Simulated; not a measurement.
# Valence spectra of 1T-ZrS₂ monolayer from ultraviolet to X-rays

1T-ZrS₂ monolayer, with a = 3.630 Å in the plane. Calculated with the PBEsol functional (a plane-wave cutoff of 420 eV and 12 × 12 × 1 k-points). Each shell's density of states is weighted with its atomic cross section and broadened (Gaussian of 0.1 eV, Lorentzian of 0.1 eV growing by 0.05 eV per eV of depth). Atoms further below the surface count less.

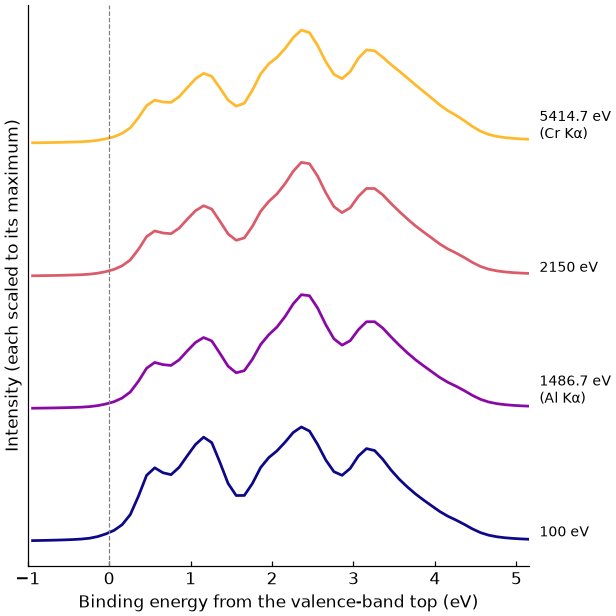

Shares of the plotted intensity:

| photon energy | S 3p (%) | Zr 4d (%) | S 3s (%) | Zr 5s (%) |
| --- | --- | --- | --- | --- |
| 100 eV | 94 | 4 | 2 | 0 |
| 1486.7 eV (Al Kα) | 58 | 33 | 6 | 1 |
| 2150 eV | 56 | 32 | 8 | 2 |
| 5414.7 eV (Cr Kα) | 48 | 25 | 17 | 7 |

The strongest peak in the plot stays near 2.4 eV at every photon energy. Zr 4d gives 4 % of the plotted intensity at 100 eV and 25 % at 5414.7 eV. Other strong lines lie outside the plot: S 3s at 11.4 eV and Zr 4p at 26.8 eV (with 1486.7, 2150 and 5414.7 eV photons).

The levels are Kohn–Sham ones, so measured peaks can lie elsewhere, and satellites and background are missing.

Cost of the run (SCF, states at listed k-points, fields at the nuclei and DOS, PBEsol, ZrS2, 3 atoms, k-mesh 12×12×1, cutoff 420 eV): 4.7 s of wall time on 4 threads of Arm Neoverse V2, shared host.
